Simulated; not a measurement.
# ErBRh: further runs on a relaxed guess

The task, for ErBRh: see whether it has a gap, which orbitals make up the states near it and how charge is shared.

Method: DFT PBE, scalar-relativistic, plane waves, PAW; 4f electrons in the core of a trivalent norm-conserving potential.

1 further run of the same task is left out (set aside as unsound or not needed). Runs told in other sessions of the task aren't counted.

### 1 Starting point

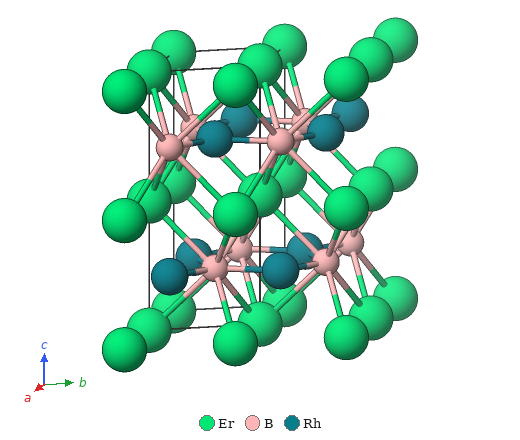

Start, viewed slightly off an axis; erbium green, boron pink, rhodium blue. 2×2×1 cells are drawn. Atoms on the faces are drawn again on the opposite ones.

As a file:

```
CELL_PARAMETERS angstrom
3.66392 0.00000 0.00000
-1.83196 3.17305 0.00000
0.00000 0.00000 8.24317
ATOMIC_POSITIONS crystal
Er 0.00000 0.00000 0.50000
Er 0.00000 0.00000 0.00000
B 0.66667 0.33333 0.75000
B 0.33333 0.66667 0.25000
Rh 0.33333 0.66667 0.75000
Rh 0.66667 0.33333 0.25000
```

It is the end of an earlier relaxation with the same method, from a database cell with other species swapped in; it is a trial structure. At a tolerance of 0.05 Å it has space group P6_3/mmc (No. 194); it has 15.97 Å³/atom, an uncorrected energy of -0.63 eV/atom over the elements.

### 2 Electronic structure at the relaxed geometry

Contents of input.yaml:

```yaml
crystal:
  lattice:
    - [3.6639213238, 0.0, 0.0]
    - [-1.8319606619, 3.1730489439, 0.0]
    - [0.0, 0.0, 8.2431727748]
  atoms:
    - { symbol: Er, position: [0.0, 0.0, 0.5] }
    - { symbol: Er, position: [0.0, 0.0, 0.0] }
    - { symbol: B, position: [0.6666666667, 0.3333333333, 0.75] }
    - { symbol: B, position: [0.3333333333, 0.6666666667, 0.25] }
    - { symbol: Rh, position: [0.3333333333, 0.6666666667, 0.75] }
    - { symbol: Rh, position: [0.6666666667, 0.3333333333, 0.25] }
basis:
  ecutwfc: 770
kpoints:
  mp_grid: { grid: [12, 12, 6] }
  band_path:
    path:
      - [[0.0, 0.0, 0.0], [0.5, 0.0, 0.0], [0.33333333, 0.33333333, 0.0], [0.0, 0.0, 0.0], [0.0, 0.0, 0.5], [0.5, 0.0, 0.5], [0.33333333, 0.33333333, 0.5], [0.0, 0.0, 0.5]]
      - [[0.5, 0.0, 0.5], [0.5, 0.0, 0.0]]
      - [[0.33333333, 0.33333333, 0.5], [0.33333333, 0.33333333, 0.0]]
    npoints: 14
hamiltonian:
  xc: pbe
  pseudopotentials:
    kind: paw
    paw: { Er: "pseudopotentials/pbe/nc/lanthanide_3plus/Er.nc.paw" }
scf:
  occupations: { method: gaussian, width: 0.1 }
  n_extra_bands: 15
output:
  forces: true
  stress: true
  eigenvalues: true
  populations: true
  dos: { projected: true, de: 0.02, nscf_kmesh: { grid: [15, 15, 8] } }
  bader: true
```

Command:

```
dft run input.yaml --threads 1 --pin off --max-ram 2560MiB --backend cpu --events-out ev --progress --plain --runs-dir out
```

The program printed:

```text
Error: output.bader: true with hamiltonian.pseudopotentials: <unaugmented record beside PAW files> — this reads the all-electron partial waves of every species, and a norm-conserving record has none; drop the request, or put every species on PAW files
```

It took 0.15 s on 1 thread of Intel Xeon at 2.50GHz (Skylake/Cascade Lake), shared host; peak memory 0.082 GiB.

The program refused the input.

### 3 Static run: bands, density of states and charges

Changes to input.yaml since step 2:

```diff
@@ -16,8 +16,2 @@
   mp_grid: { grid: [12, 12, 6] }
-  band_path:
-    path:
-      - [[0.0, 0.0, 0.0], [0.5, 0.0, 0.0], [0.33333333, 0.33333333, 0.0], [0.0, 0.0, 0.0], [0.0, 0.0, 0.5], [0.5, 0.0, 0.5], [0.33333333, 0.33333333, 0.5], [0.0, 0.0, 0.5]]
-      - [[0.5, 0.0, 0.5], [0.5, 0.0, 0.0]]
-      - [[0.33333333, 0.33333333, 0.5], [0.33333333, 0.33333333, 0.0]]
-    npoints: 14
 hamiltonian:
@@ -36,2 +30,6 @@
   dos: { projected: true, de: 0.02, nscf_kmesh: { grid: [15, 15, 8] } }
-  bader: true
+  bader: false
+  write_density: true
+  write_potential: true
+  elf: true
+  volumetric_format: npy
```

Command:

```
dft run input.yaml --threads 1 --pin off --max-ram 2560MiB --backend cpu --events-out ev --progress --plain --runs-dir out
```

The program printed, cut to the lines that bear on the results:

```text
Warning: RAYON_NUM_THREADS=1 ignored (pool sized by the plan → 1); use --threads N
Er: read from a norm-conserving record beside PAW files; such a site has no one-centre terms, and under a hybrid no exact exchange with its core (scaled_semilocal), whatever hamiltonian.pseudopotentials.frozen_core_exchange says
scf.n_extra_bands = 15 over 31 filled bands (N_el = 62.0): the run solves 46 bands
[...]
Pseudopotentials: kind: paw
Pseudopotential: Er, nc, valence charge 11, recommended cutoff 761.918815 eV (normal), <dir>
Pseudopotential: B, paw, valence charge 3, recommended cutoff 420 eV (normal), B.paw
Pseudopotential: Rh, paw, valence charge 17, recommended cutoff 420 eV (normal), Rh.paw
Functional definition: PBE
[...]
Crystal: 6 atoms, lattice volume = 95.833 Å³
Basis set: ecut = 770 eV, 4651 PW (Γ), exchange–correlation on 72×72×150 points (8 copies of the dense FFT grid, shifted against one another)
[...]
Free energy (F): -15578.192916 eV
[...]
E sigma→0 (E₀):  -15578.182854 eV
Entropy (-TS):   -0.020125 eV (-3.354 meV/atom)
Fermi energy:    14.584533 eV
[...]
--- Forces (eV/Å), atoms counted from 1 ---
  atom   1  Er    -0.00000000     0.00000000     0.00000000
  atom   2  Er    -0.00000000     0.00000000    -0.00000000
  atom   3  B      0.00000000     0.00000000     0.00000000
  atom   4  B     -0.00000000    -0.00000000    -0.00000000
  atom   5  Rh     0.00000000     0.00000000     0.00000000
  atom   6  Rh    -0.00000000    -0.00000000    -0.00000000
[...]
--- Stress (GPa, compression-positive) ---
        0.000640      -0.000000       0.000000
       -0.000000       0.000640      -0.000000
        0.000000      -0.000000       0.003353
  P = ⅓ Tr σ = 0.0015 GPa (0.015 kbar)
--- Band table (eV; the first three rows and the last of 76) ---
[...]
--- Löwdin populations: 6 sites ---
  site symbol       q [e]
     0     Er     10.5953
     1     Er     10.5953
     2      B      3.6268
     3      B      3.6268
     4     Rh     16.6838
     5     Rh     16.6838
  spilling = 0.003036 (of n_electrons = 62.000000)
```

It took 3 min on 1 thread of Intel Xeon at 2.50GHz (Skylake/Cascade Lake), shared host; peak memory 1.1 GiB.

Site by site:

| atom | Löwdin electrons |
| --- | --- |
| Er1 | 10.60 |
| Er2 | 10.60 |
| B3 | 3.63 |
| B4 | 3.63 |
| Rh5 | 16.68 |
| Rh6 | 16.68 |

The Löwdin counts miss 0.19 of the 62 electrons, which the atomic orbitals do not span, so they are no charges.

States per cell in windows of 1 eV, from dos.tsv and pdos.tsv (zero at the Fermi level):

| from | to | total | Er 5d | B 2s | B 2p | Rh 4d |
| --- | --- | --- | --- | --- | --- | --- |
| -8 | -7 | 3.01 | 0.47 | 1.41 | 0.05 | 0.66 |
| -7 | -6 | 0.00 | 0.00 | 0.00 | 0.00 | 0.00 |
| -6 | -5 | 0.92 | 0.08 | 0.02 | 0.26 | 0.48 |
| -5 | -4 | 7.05 | 0.69 | 0.07 | 1.90 | 3.79 |
| -4 | -3 | 5.16 | 0.46 | 0.04 | 0.78 | 3.66 |
| -3 | -2 | 7.52 | 0.75 | 0.03 | 0.49 | 5.86 |
| -2 | -1 | 2.42 | 0.54 | 0.09 | 0.53 | 0.94 |
| -1 | 0 | 2.98 | 1.01 | 0.09 | 0.78 | 0.83 |
| 0 | 1 | 4.35 | 1.78 | 0.06 | 1.10 | 1.01 |
| 1 | 2 | 3.61 | 1.96 | 0.06 | 0.68 | 0.72 |
| 2 | 3 | 1.99 | 1.24 | 0.03 | 0.31 | 0.31 |
| 3 | 4 | 2.08 | 1.43 | 0.06 | 0.27 | 0.19 |
| 4 | 5 | 3.89 | 2.75 | 0.16 | 0.44 | 0.26 |
| 5 | 6 | 5.35 | 3.12 | 0.51 | 0.74 | 0.40 |

Below -8 eV lie 33 or so more states.

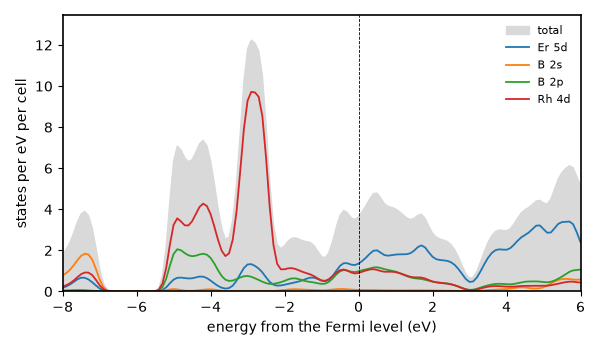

Total and projected density of states, smoothed over about 0.40 eV.

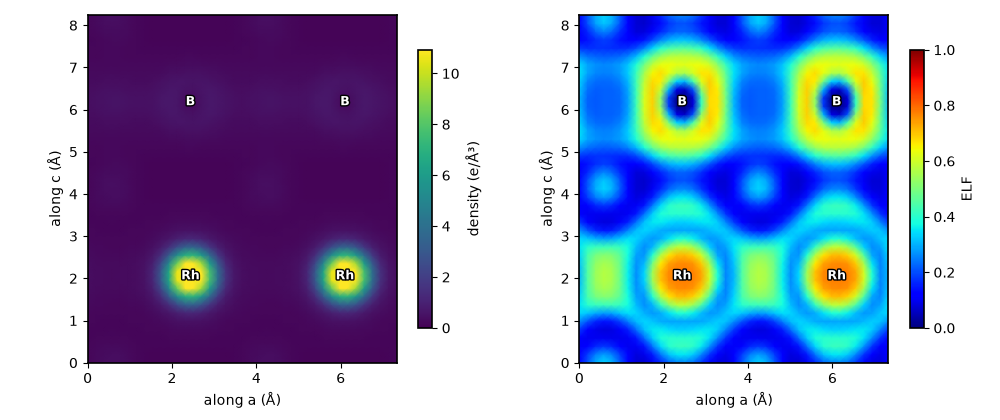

Density (left) and ELF (right) in a lattice plane of the grid's cell (edges 3.66 and 8.24 Å, at 0.333 of the third edge), which holds B and Rh. Only atoms in the plane are labelled; the density scale stops at 10.93 e/Å³. Both are smooth fields of the valence electrons: close to the nuclei they are not physical.

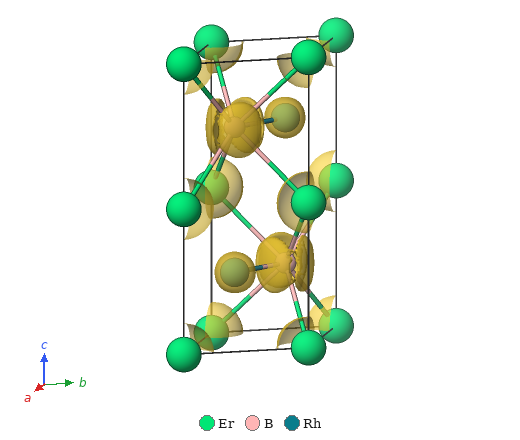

Surface of ELF = 0.67, drawn in one cell.

The highest ELF values outside the cores: 0.73 on the B–Rh line, 0.7 Å from B.

### 4 A run with other settings

Changes to input.yaml since step 3:

```diff
@@ -21,15 +21,8 @@
     paw: { Er: "pseudopotentials/pbe/nc/lanthanide_3plus/Er.nc.paw" }
+  hubbard: { sites: [{ species: Er, l: f, u_eff: 3.0 }], double_counting: fll }
 scf:
   occupations: { method: gaussian, width: 0.1 }
-  n_extra_bands: 15
 output:
   forces: true
+  eigenvalues: true
   stress: true
-  eigenvalues: true
-  populations: true
-  dos: { projected: true, de: 0.02, nscf_kmesh: { grid: [15, 15, 8] } }
-  bader: false
-  write_density: true
-  write_potential: true
-  elf: true
-  volumetric_format: npy
```

Command:

```
dft run input.yaml --threads 1 --pin off --max-ram 2560MiB --backend cpu --events-out ev --progress --plain --runs-dir out
```

The program printed:

```text
Error: inconsistent input (hamiltonian.hubbard.sites[].l, hamiltonian.hubbard.sites[].shell): hamiltonian.hubbard: the Er pseudopotential carries no l=3 pseudo-atomic shell — pick an l its table provides
```

It took 0.34 s on 1 thread of Intel Xeon at 2.50GHz (Skylake/Cascade Lake), shared host; peak memory 0.086 GiB.

### 5 Why it ended so

The program refused the input before any cycle. The line that matters: «inconsistent input (hamiltonian.hubbard.sites[].l, hamiltonian.hubbard.sites[].shell): hamiltonian.hubbard: the Er pseudopotential carries no l=3 pseudo-atomic shell — pick an l its table provides»

In the input, hamiltonian.hubbard.sites is [{species: Er, l: f, u_eff: 3.0}]. U was placed on a shell that is absent, full or empty, where it has nothing to correct.

What to do: delete hamiltonian.hubbard.sites.

### 6 What came out

| quantity | value |
| --- | --- |
| gap | none (metal) |
| states at the Fermi level | 3.68 per eV per cell |

In words: Bands cross the Fermi level: a metal at this level of theory. Of the projected weight within 0.25 eV of the Fermi level, the largest part is Er 5d (39 %) and B 2p (28 %). Spin-orbit coupling is left out, which matters for the bands of Er. The lanthanide's 4f electrons sit in the core of its potential, so it is trivalent by construction and shows no f bands or moments.
